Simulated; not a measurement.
Single-point calculation of CoB₁₅N₁₆ (part 1 of 2)

System: CoB₁₅N₁₆ (defect cell, 32 atoms in the cell).
Method: DFT, PBE, dispersion d3bj, plane waves, norm-conserving potentials, spin-polarised.

The structure derives from a Materials Project entry.

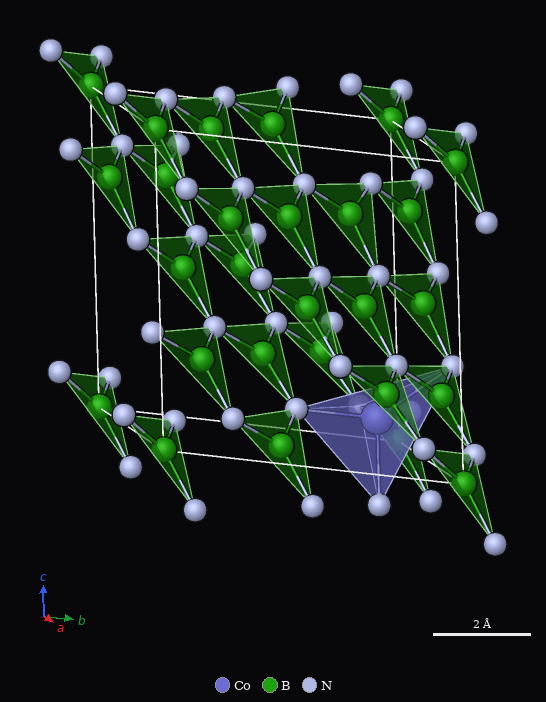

Figure 1. The structure as given in the input (polyhedral view of the cell of the calculation, seen slightly off an axis; polyhedra are completed across the faces of the cell). An atom can appear more than once, as a periodic image.

The input:
```yaml
crystal:
  lattice:
    - [-5.0122276274, 2.8938109699, 3.2948837584]
    - [0.0, -5.7876219398, 3.2948837584]
    - [5.0122276274, 2.8938109699, 3.2948837584]
  atoms:
    - { symbol: Co, position: [0.3550488011, 0.8539804507, 1.1052998576], spin: 2.0 }
    - { symbol: B, position: [0.5030884573, 0.4992988746, 1.001014147] }
    - { symbol: B, position: [0.7425501629, 0.2417706306, 0.991706732] }
    - { symbol: B, position: [0.9980821617, 0.7501596106, 0.2536350216] }
    - { symbol: B, position: [0.9996890956, 1.0018129658, 1.002460969] }
    - { symbol: B, position: [0.2507630905, 0.4992988746, 0.2533395138] }
    - { symbol: B, position: [0.4904897549, 0.2439251681, 0.2407408114] }
    - { symbol: B, position: [0.7413199719, 0.7391947495, 0.4915710284] }
    - { symbol: B, position: [0.7427734819, 0.9887685408, 0.2396992064] }
    - { symbol: B, position: [0.9953342454, 0.4941504644, 0.496058345] }
    - { symbol: B, position: [0.2414556755, 0.2417706306, 0.4928012195] }
    - { symbol: B, position: [0.5033839651, 0.7501596106, 0.7483332182] }
    - { symbol: B, position: [0.4894481499, 0.9887685408, 0.4930245385] }
    - { symbol: B, position: [0.7458072885, 0.4941504644, 0.7455853019] }
    - { symbol: B, position: [0.9962161109, 0.244506951, 0.7464671675] }
    - { symbol: B, position: [0.2522099125, 1.0018129658, 0.7499401522] }
    - { symbol: "N", position: [0.5656868918, 0.0655147908, 0.3159379484] }
    - { symbol: "N", position: [0.8224507288, 0.8239175533, 0.3266322151] }
    - { symbol: "N", position: [0.0821831621, 0.5816964097, 0.3344885639] }
    - { symbol: "N", position: [0.3259304941, 0.0764494911, 0.5743273643] }
    - { symbol: "N", position: [0.3259761623, 0.324099633, 0.3274362552] }
    - { symbol: "N", position: [0.5763811586, 0.8239175533, 0.5727017853] }
    - { symbol: "N", position: [0.8258978586, 0.5745265654, 0.5761489151] }
    - { symbol: "N", position: [0.0837429968, 0.0829014026, 0.8339940534] }
    - { symbol: "N", position: [0.0765513269, 0.32552594, 0.5772508538] }
    - { symbol: "N", position: [0.3558895679, 0.8529458988, 0.8339758412] }
    - { symbol: "N", position: [0.5842375074, 0.5816964097, 0.8324342186] }
    - { symbol: "N", position: [0.8240763078, 0.0764494911, 0.0761815506] }
    - { symbol: "N", position: [0.8269997973, 0.32552594, 0.8268023835] }
    - { symbol: "N", position: [0.0837247847, 0.8529458988, 0.1061406244] }
    - { symbol: "N", position: [0.3540040086, 0.5843575034, 0.1042550651] }
    - { symbol: "N", position: [0.5771851987, 0.324099633, 0.0762272188] }
  host:
    lattice:
      - [1.2530569068, 0.7234527425, 3.2948837584]
      - [-1.2530569068, 0.7234527425, 3.2948837584]
      - [0.0, -1.446905485, 3.2948837584]
    atoms:
      - { symbol: B, position: [0.9996975441, 0.9996975441, 0.9996975441] }
      - { symbol: "N", position: [0.3327354559, 0.3327354559, 0.3327354559] }
basis:
  ecutwfc: 420
  xc_grid: 2
kpoints:
  mp_grid: { grid: [2, 2, 2], shift: [0.5, 0.5, 0.5] }
hamiltonian:
  xc: pbe
  dispersion: d3bj
  pseudopotentials: { kind: nc, accuracy: standard }
scf:
  occupations: { method: tetrahedron_uncorrected }
  convergence: { dr2_threshold: 1.0e-05 }
output:
  forces: true
  eigenvalues: true
magnetization:
  spin_polarized: true
```

Command:
```bash
dft run input.yaml --threads 4 --pin off --max-ram 10240MiB --backend cpu --events-out ev --progress --plain --runs-dir out
```

Output:
```
Warning: basis.ecutwfc = 420 eV is below the records' recommended 1306.14654 eV, and the density's cutoff is lower with it unless basis.ecutrho_ratio is high enough to keep the records' density cutoff: compare with a run at a higher cutoff
Warning: scf.convergence.dr2_threshold = 1e-5 eV is looser than this run's default, which is 1e-7 eV or tighter. The error in the forces grows as the threshold's square root, so leave the key out unless less accurate forces are enough
band count auto-derived: 109 (N_el = 142.0; filled up to band 71; 104 by the electrons, moments and atoms)
Engine: dft, aarch64-unknown-linux-gnu
Pseudopotentials: kind: nc
Pseudopotential: Co, nc, valence charge 17, recommended cutoff 1306.14654 eV (normal), Co.nc.paw (PseudoDojo's, or run here from an input of PseudoDojo's; its table is named by hamiltonian.pseudopotentials.accuracy)
Pseudopotential: B, nc, valence charge 3, recommended cutoff 1034.032677 eV (normal), B.nc.paw (PseudoDojo's, or run here from an input of PseudoDojo's; its table is named by hamiltonian.pseudopotentials.accuracy)
Pseudopotential: N, nc, valence charge 5, recommended cutoff 1142.878222 eV (normal), N.nc.paw (PseudoDojo's, or run here from an input of PseudoDojo's; its table is named by hamiltonian.pseudopotentials.accuracy)
Functional definition: PBE
  parameter kappa = 0.804
  parameter beta = 0.06672455060314922
  exchange = pbe_x(kappa = kappa, mu = beta*pi^2/3)
  correlation = pbe_c(beta = beta)
Crystal: 32 atoms, lattice volume = 286.743 Å³
Basis set: ecut = 420 eV, 5603 PW (Γ), exchange–correlation on 90×90×90 points (8 copies of the dense FFT grid, shifted against one another)
Bands: 109, of which v1, the nominal top of the filled ones, is band 71 counted from 1 (70 counted from 0)
Symmetry: 2 space group operations
Space group: Cm (ITA 8), of the structure as read, at distance tolerance 6.6e-5 Å
Magnetic group: BNS 8.32 (UNI 39), of the structure as read, at distance tolerance 6.6e-5 Å
k-points: 3 of 8 (time reversal used)
Non-local potential: Co, projectors of the file, l = 0: 2, l = 1: 2, l = 2: 2
Non-local potential: B, projectors of the file, l = 0: 2, l = 1: 2
Non-local potential: N, projectors of the file, l = 0: 2, l = 1: 2
Initial density: superposition of atomic densities (chi_scale 0.1, normalization cell, long waves kept (reshape's long-wave potential 0.30 eV rms))
Starting moments: Σ|m| = 2 μB on 1 of 32 sites
Initial wavefunctions: pseudopotential atomic-orbital guess
Functional: x = pbe(κ = 0.804, μ = 0.2195149727645171), c = pbe(β = 0.06672455060314922)
SCF iter   1: F=—  HF=-9765.094420 eV  |F-HF|=—  |Δ(HF+E_count)|=         —  Δρ=1.48e-1 (↑1.48e-1 ↓1.05e-1)  dr2=9.79e1  dr2_m=2.86e0  M=4.000 μB ∫|m|=4.006 μB  β_m=1.00  ethr=3.10e-3  ⟨swp⟩=7.2  Hψ=3349  notcnv=0  defer=108
preconditioner: auto → Kerker (q_TF=auto, 2.427 Å⁻¹)  [metal: no gap  n_scr=74 (ndim 8)  ℏωp=25.4 eV  f_vac=0.000]
spin=Collinear: Kerker preconditioning applied to the charge; magnetization (m = ρ↑ − ρ↓) channel mixes plain (no charge-response kernel on spin).
SCF iter   2: F=—  HF=-9746.361083 eV  |F-HF|=—  |Δ(HF+E_count)|=    1.87e1  Δρ=7.97e-2 (↑7.90e-2 ↓7.97e-2)  dr2=2.94e1  dr2_m=3.07e-1  M=3.944 μB ∫|m|=3.956 μB  β_m=1.00  ethr=3.10e-3  ⟨swp⟩=3.5  Hψ=1306  notcnv=0  defer=178
SCF iter   3: F=—  HF=-9739.377381 eV  |F-HF|=—  |Δ(HF+E_count)|=    6.98e0  Δρ=6.01e-2 (↑4.16e-2 ↓6.01e-2)  dr2=1.64e1  dr2_m=1.33e0  M=2.000 μB ∫|m|=2.127 μB  β_m=0.30  ethr=3.10e-3  ⟨swp⟩=3.0  Hψ=1258  notcnv=0  defer=182
SCF iter   4: F=—  HF=-9737.116395 eV  |F-HF|=—  |Δ(HF+E_count)|=    2.26e0  Δρ=4.59e-2 (↑2.41e-2 ↓4.59e-2)  dr2=1.25e1  dr2_m=4.80e-1  M=4.000 μB ∫|m|=4.017 μB  β_m=1.00  ethr=3.10e-3  ⟨swp⟩=3.0  Hψ=1254  notcnv=0  defer=192
SCF iter   5: F=—  HF=-9735.079426 eV  |F-HF|=—  |Δ(HF+E_count)|=    2.04e0  Δρ=1.98e-2 (↑1.98e-2 ↓1.85e-2)  dr2=2.58e0  dr2_m=1.76e-2  M=4.000 μB ∫|m|=4.019 μB  β_m=0.30  ethr=3.10e-3  ⟨swp⟩=2.7  Hψ=1229  notcnv=0  defer=191
SCF iter   6: F=—  HF=-9735.333738 eV  |F-HF|=—  |Δ(HF+E_count)|=   2.54e-1  Δρ=4.63e-2 (↑1.56e-2 ↓4.63e-2)  dr2=5.40e0  dr2_m=1.71e0  M=2.000 μB ∫|m|=2.124 μB  β_m=0.30  ethr=1.82e-3  ⟨swp⟩=3.0  Hψ=1072  notcnv=0  defer=193
SCF iter   7: F=—  HF=-9735.099579 eV  |F-HF|=—  |Δ(HF+E_count)|=   2.34e-1  Δρ=3.07e-2 (↑1.34e-2 ↓3.07e-2)  dr2=1.67e0  dr2_m=7.79e-1  M=2.000 μB ∫|m|=2.101 μB  β_m=0.30  ethr=1.82e-3  ⟨swp⟩=2.5  Hψ=682  notcnv=0  defer=182
SCF iter   8: F=—  HF=-9735.071299 eV  |F-HF|=—  |Δ(HF+E_count)|=   2.83e-2  Δρ=2.05e-2 (↑9.46e-3 ↓2.05e-2)  dr2=6.05e-1  dr2_m=3.98e-1  M=2.000 μB ∫|m|=2.074 μB  β_m=0.30  ethr=1.17e-3  ⟨swp⟩=2.0  Hψ=632  notcnv=0  defer=183
SCF iter   9: F=—  HF=-9735.070629 eV  |F-HF|=—  |Δ(HF+E_count)|=   6.70e-4  Δρ=1.08e-2 (↑8.80e-3 ↓1.08e-2)  dr2=7.95e-2  dr2_m=2.04e-1  M=2.000 μB ∫|m|=2.075 μB  β_m=0.30  ethr=4.26e-4  ⟨swp⟩=2.0  Hψ=616  notcnv=0  defer=187
Mixer restart at iter 9: flushing history
spin-set hold released at iteration 9 (site moments contracting): the magnetisation degrees of freedom join the quasi-Newton model from the next iteration; the mixer history was flushed
SCF iter  10: F=—  HF=-9735.102795 eV  |F-HF|=—  |Δ(HF+E_count)|=   3.22e-2  Δρ=7.81e-3 (↑6.56e-3 ↓7.81e-3)  dr2=3.82e-2  dr2_m=1.11e-1  M=2.000 μB ∫|m|=2.065 μB  β_m=0.65  ethr=5.60e-5  ⟨swp⟩=2.0  Hψ=874  notcnv=0  defer=188
preconditioner: auto → Resta (q_TF=auto, 2.427 Å⁻¹)  ε∞=3.5  [insulator: Δε(μ)=0.016 eV  Ē_g=15.944 eV  n_scr=74 (ndim 8)  ℏωp=25.4 eV  f_vac=0.014  ε∞_Penn≈3.5]
spin=Collinear: Resta preconditioning applied to the charge; magnetization (m = ρ↑ − ρ↓) channel mixes plain (no charge-response kernel on spin).
SCF iter  11: F=—  HF=-9735.147724 eV  |F-HF|=—  |Δ(HF+E_count)|=   4.49e-2  Δρ=1.90e-3 (↑1.27e-3 ↓1.90e-3)  dr2=2.87e-2  dr2_m=2.30e-3  M=2.000 μB ∫|m|=2.044 μB  β_m=0.57  ethr=2.69e-5  ⟨swp⟩=3.0  Hψ=970  notcnv=0  defer=188
SCF iter  12: F=—  HF=-9735.144760 eV  |F-HF|=—  |Δ(HF+E_count)|=   2.96e-3  Δρ=6.86e-4 (↑6.86e-4 ↓5.69e-4)  dr2=2.91e-3  dr2_m=3.84e-4  M=2.000 μB ∫|m|=2.040 μB  β_m=0.60  ethr=2.02e-5  ⟨swp⟩=3.0  Hψ=805  notcnv=0  defer=188
SCF iter  13: F=—  HF=-9735.144200 eV  |F-HF|=—  |Δ(HF+E_count)|=   5.61e-4  Δρ=4.96e-4 (↑2.30e-4 ↓4.96e-4)  dr2=1.04e-3  dr2_m=1.76e-4  M=2.000 μB ∫|m|=2.039 μB  β_m=0.64  ethr=2.05e-6  ⟨swp⟩=2.8  Hψ=946  notcnv=0  defer=188
SCF iter  14: F=—  HF=-9735.144294 eV  |F-HF|=—  |Δ(HF+E_count)|=   9.38e-5  Δρ=1.84e-4 (↑8.03e-5 ↓1.84e-4)  dr2=8.73e-5  dr2_m=2.85e-5  M=2.000 μB ∫|m|=2.038 μB  β_m=0.74  ethr=7.30e-7  ⟨swp⟩=2.3  Hψ=766  notcnv=0  defer=188
iter 15 did not close the SCF: its close was put off for a magnetic moment that had not settled (scf_convergence_deferred on its scf_iter line)
SCF iter  15: F=-9735.144337 eV  HF=-9735.144336 eV  |F-HF|=1.43e-6  |Δ(HF+E_count)|=   4.25e-5  Δρ=4.88e-5 (↑2.82e-5 ↓4.88e-5)  dr2=7.16e-6  dr2_m=2.11e-6  M=2.000 μB ∫|m|=2.038 μB  β_m=0.80  ethr=7.04e-9  ⟨swp⟩=14.5  Hψ=5209  notcnv=0
SCF iter  16: F=-9735.144340 eV  HF=-9735.144340 eV  |F-HF|=2.00e-10  |Δ(HF+E_count)|=   4.35e-6  Δρ=1.48e-5 (↑1.07e-5 ↓1.48e-5)  dr2=6.83e-7  dr2_m=1.95e-7  M=2.000 μB ∫|m|=2.038 μB  ethr=5.04e-9  ⟨swp⟩=2.0  Hψ=2029  notcnv=0
WARN: dispersion: an atom stands within reach of a switch of its C6 between two reference coordination numbers of its element: through that C6 alone, e_disp changes by 0.025 eV or more while the distances to its neighbours run over a stretch of 0.05 Å that contains this geometry (sites counted from 0 in the run's list of atoms or, in a supercell that it derives, in that cell's: here a list of 32) — site 0 (Co): coordination number 5.045 (about 4.68 to 5.41 with every neighbour 0.05 Å farther or nearer), switch near 5.352 between the references 2.926 (weight 1.00) and 7.779 (weight 0.00), e_disp changing by some 0.05 eV. This is how the published method behaves, and the energy and the forces stay consistent. Where you compare this geometry's total energy with another's, compare their components.e_disp too, and, where the geometries are yours to choose, keep both on one side of the switch, which a site's coordination number tells: a relaxation that ends in reach of it can search the other side under relax.adjacent_minimum: search, except where no move that the cell, the constraints and the symmetry allow carries the atom there
SCF 1 converged in 16 iterations: F = -9735.144340 eV  dr2 = 6.83e-7
```

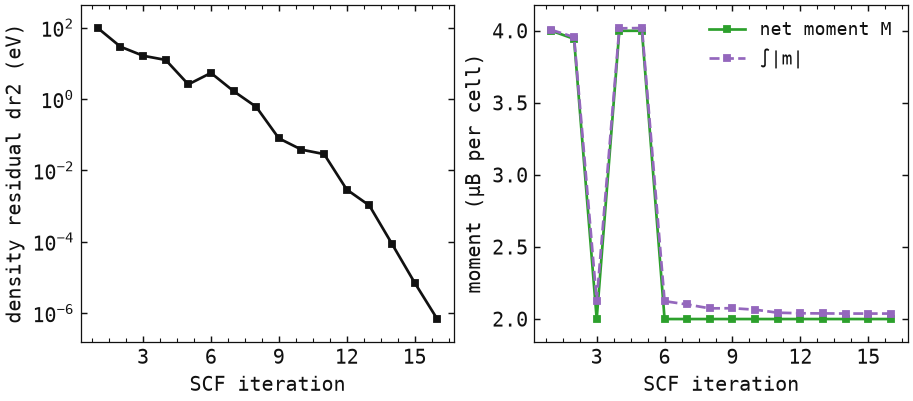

Figure 2. Convergence of the self-consistent field: density residual dr2 and magnetic moment against the SCF iteration. The residual comes down, with one marked jump up, by a factor of about 2, at step 6. The net moment goes from 4.0 to 2.0 μB per cell.

```
SCF converged after 16 iterations
Magnetization: 2.0000 μB (72.0000 up, 70.0000 down)
Absolute magnetization: 2.0377 μB (∫|ρ↑−ρ↓|)
Spin contamination: 0.0304 ħ² per cell (⟨S²⟩ above its minimum at these occupations)
```

Run time: the run behind this (32 atoms in its input) took 8.7 s of wall time on 4 threads of Arm Neoverse V2, with a peak memory of 0.78 GiB. The machine was shared with other jobs. The program was a development build.
